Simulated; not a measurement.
# How CaF₂ refracts light

Fluorite (CaF₂) in the cubic space group Fm3̄m; a = 5.462 Å. The response was computed with PBE, for independent particles, on a mesh of 10 × 10 × 10 k-points, with Gaussian lines of 0.25 eV full width. The curves follow from the dielectric function.

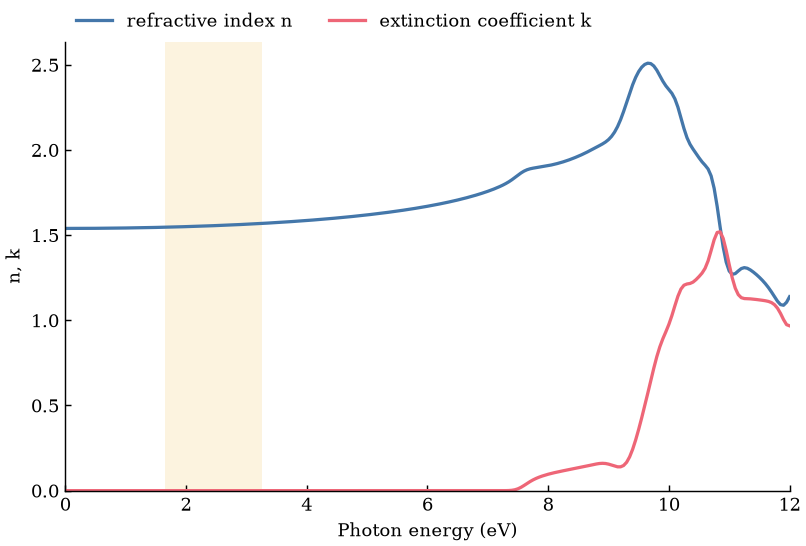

Far below the gap n is 1.54, and at 3 eV it has grown to 1.56. The smallest vertical gap on the mesh is 7.56 eV. n is largest at 9.7 eV, with 2.51. k, which sets how fast the wave dies away, is largest at 10.8 eV (1.52). Visible light is shaded. All of it lies below the calculated gap, so a perfect crystal would be colourless at this level.

Weak waves in the curves can still stem from the k-mesh. Excitons, which would raise the index near the gap, are left out. Local fields are left out too. The smallest gap of all, 7.33 eV on the mesh, is indirect; the weak absorption that sets in there needs phonons and is missing here. PBE as a rule gives too small a gap, and with it too large a refractive index.

The run (SCF and optical response, PBE, CaF2, 3 atoms, k-mesh 7×7×7, cutoff 420 eV, dense mesh 10×10×10) took 6.8 s on 4 threads of AMD EPYC 7R43 (Zen 3), shared host.
